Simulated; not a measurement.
## B$_{2}$H (charge +1): single-point calculation

The run: single-point calculation of B$_{2}$H, charge +1. Method and program: RKS PBE-D4/def2-TZVP.

The geometry comes from this level: PBE0-D4/def2-TZVP.

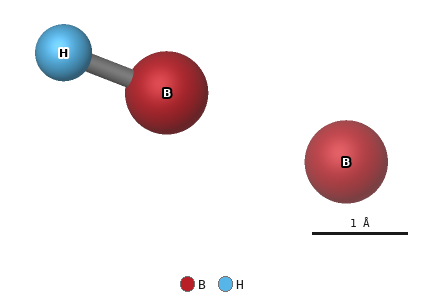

*The input geometry (ball-and-stick view, seen at an oblique angle).*

### Input
```yaml
crystal:
  periodic: [false, false, false]
  atoms:
    - {symbol: B, position_ang: [-0.120521, -0.027093, -0.269273]}
    - {symbol: B, position_ang: [0.711339, 0.183062, 1.629862]}
    - {symbol: H, position_ang: [-0.590816, -0.155967, -1.360589]}
basis:
  gaussian: {orbitals: def2-TZVP, initial_orbitals: start.molden}
total_charge: 1
hamiltonian: {xc: pbe, dispersion: d4}
scf: {omitted_lower_state_checks: [starts]}
output: {orbitals: {seedname: orbitals}}
```

Run as:
```bash
dft run in.yaml --threads 4 --pin off --events-out ev --progress --plain --max-ram 3916MiB
```

### Output
```
Functional definition: PBE
  name "PBE"
  cite "Perdew, Burke & Ernzerhof, Phys. Rev. Lett. 77, 3865 (1996) doi:10.1103/PhysRevLett.77.3865"
  parent pbe
  parameter kappa = 0.804
  parameter beta = 0.06672455060314922
  exchange = pbe_x(kappa = kappa, mu = beta*pi^2/3)
  correlation = pbe_c(beta = beta)
these checks for a lower state are left out or cut short: starts
382 factors; their error is unknown
mean field evaluation 1: about -1350.6795 eV, gradient 3.8e0 eV
mean field evaluation 2: about -1350.7011 eV, gradient 2.4e-2 eV
mean field evaluation 4: about -1350.6902 eV, gradient 8.3e-5 eV
mean field evaluation 8: about -1350.6902 eV, gradient 8.3e-6 eV
mean field -1350.69015591 eV, -49.6369476990 hartree, gradient 8.3e-6 eV, S^2 0.000000; 0 other end points of the search recorded, 0 dependent functions left out
reference -1350.69019251 eV, -49.6369490441 hartree; 5, 5 occupied and 63, 63 virtual orbitals, 382 factors
Total energy: -1350.71514723 eV, -49.6378661129 hartree
Checks for a lower state left out: starts
```

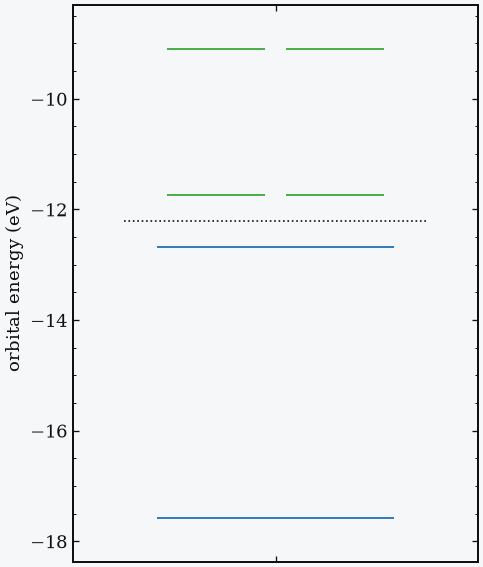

*Orbital energies near the frontier; the dotted line parts filled from empty levels, and levels within 0.02 eV of each other stand side by side.*

Highest filled −12.67 eV, lowest empty −11.74 eV, 0.93 eV apart.

### Summary

```tsv
quantity	value
outcome	converged
total energy	−1350.7151 eV
mean-field energy	−1350.6902 eV
dispersion energy	−0.0250 eV
SCF solution under orbital rotations	stable
HOMO	−12.67 eV
LUMO	−11.74 eV
hardware	4 threads of Arm Neoverse V2, 23 GiB of memory available, shared host
peak memory	0.18 GiB
```

The PBE-D4/def2-TZVP single point behind this (3 atoms in its input) took 0.2 s (wall time) on 4 threads of Arm Neoverse V2. The machine was shared, and the program was a development build.
